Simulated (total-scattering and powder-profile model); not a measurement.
# Reading crystallite size from peak widths: Li₃As

Li₃As (space group P6₃/mmc, No. 194), with a = 4.387 Å and c = 7.810 Å. The lines were simulated for neutrons of 2.41 Å with everything equal but the crystallites: large ones, ones of 20 nm and 8 nm, and ones with a microstrain of 0.4 %. The left panel shows the shape that the simulation gives one line, without its neighbours; the right one shows the widths of all lines.

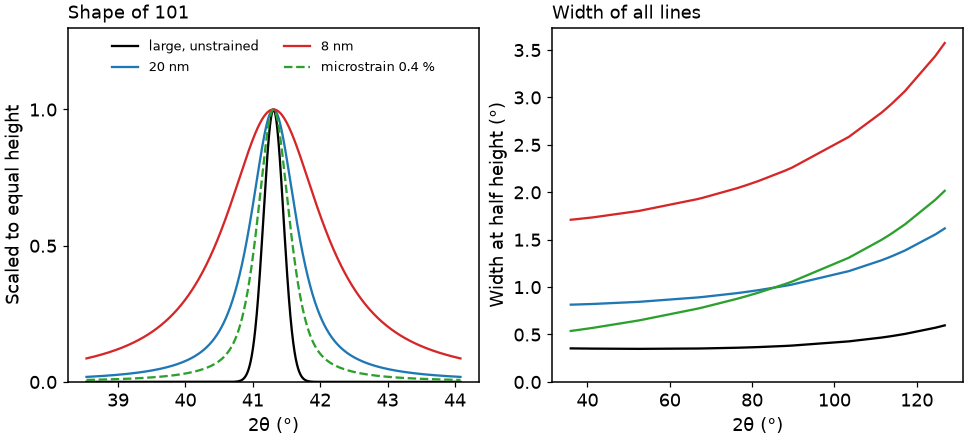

(101) at 41.3° is 0.351° wide for large, unstrained crystallites, which is the instrument's share, and 1.734° for crystallites of 8 nm. Scherrer's formula D = 0.9λ/(β cos θ), with the difference of 1.384° as β, gives 9.6 nm against the 8 nm put in; the two widths don't simply add, since the instrument's part is Gaussian and that of the size Lorentzian. Microstrain, a spread of the lattice constants, broadens lines by 4ε tan θ and so acts most at high angles (0.537° to 2.015° wide over this range at 0.4 %), while the size broadens them by 1/cos θ, nearly evenly at low angles. That difference tells the two apart.
